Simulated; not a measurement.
# Heat capacity of AlAs from its phonons

AlAs (space group F4̄3m, No. 216), with a = 5.678 Å. The phonons behind the curve were computed with r²SCAN from displaced atoms in supercells that cover a 6 × 6 × 6 mesh of wavevectors (a plane-wave cutoff of 500 eV and 6 × 6 × 6 k-points for the unit cell), at the computed lattice constants.

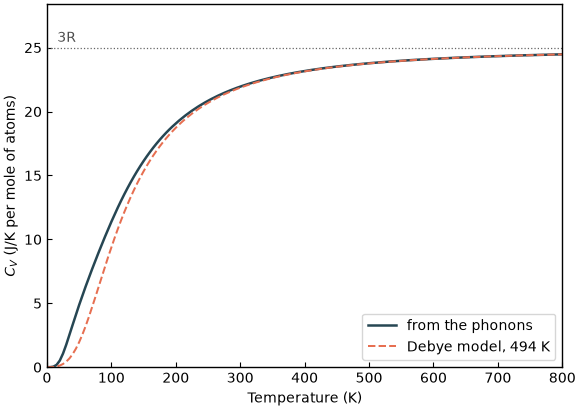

At 300 K the heat capacity is 21.9 J/K per mole of atoms, 88 % of the classical 3R = 24.9. It passes half of the classical value at 110 K. The highest phonon frequency is 399 cm⁻¹, which corresponds to 574 K: far below that temperature the stiffest modes are hardly excited. The dashed line is a Debye model with 494 K, taken from the second moment of the spectrum. It departs most near 60 K, where it is 3.1 J/K lower than the sum over the computed modes. The calculation is harmonic and at constant volume, so a measured heat capacity at constant pressure lies somewhat higher at high temperature.

Cost of the run (finite-displacement phonons and thermal conductivity, r2SCAN, AlAs, 2 atoms in the unit cell, k-mesh 6×6×6, cutoff 500 eV, q-mesh 6×6×6, third-order supercell 3×3×3, dense mesh 19×19×19): 50 min of wall time on 16 threads of Arm Neoverse N1, shared host.
